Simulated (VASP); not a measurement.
# F vacancy in BaLiF₃: how the atoms around it move

An F vacancy in BaLiF₃, a crystal with space group Pm3̄m: charge state +1, in a supercell of 79 atoms. The atoms were relaxed with PBEsol in VASP.

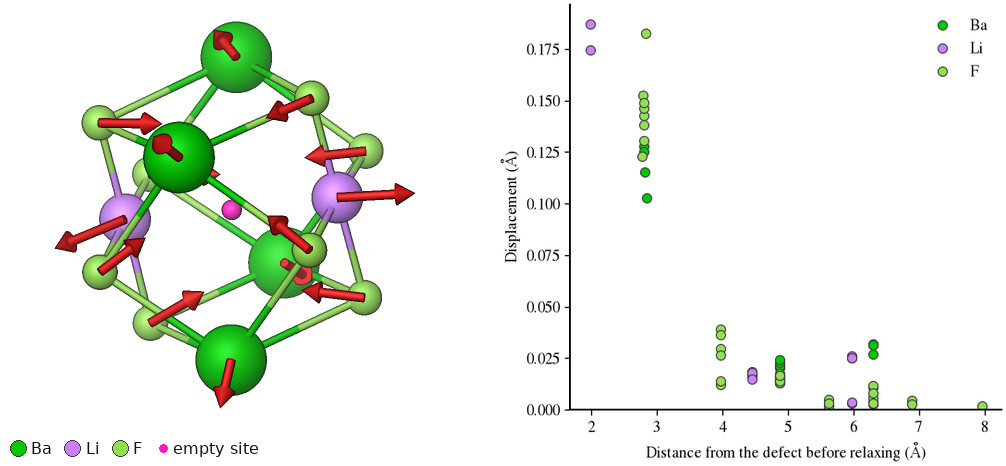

Left: the surroundings of the defect before relaxing, with arrows 8 times as long as the displacements. Right: how far each atom moves.

The nearest neighbours of the empty site are two Li. Their distance from it grows from 1.98 to 2.15 Å on average. The largest displacement is 0.19 Å; beyond 5.6 Å, half the shortest distance between a defect and its periodic image, no atom moves by more than 0.04 Å.

Run time: 3.2 min on 1 × NVIDIA H100 80GB HBM3 (shared with other runs) with 1 MPI rank × 5 threads of AMD EPYC 7R13 (Zen 3), shared host (VASP, relaxation of atoms, PBEsol, Ba16Li16F47, 79 atoms, charge +1, k-mesh 1×1×1, cutoff 400 eV).
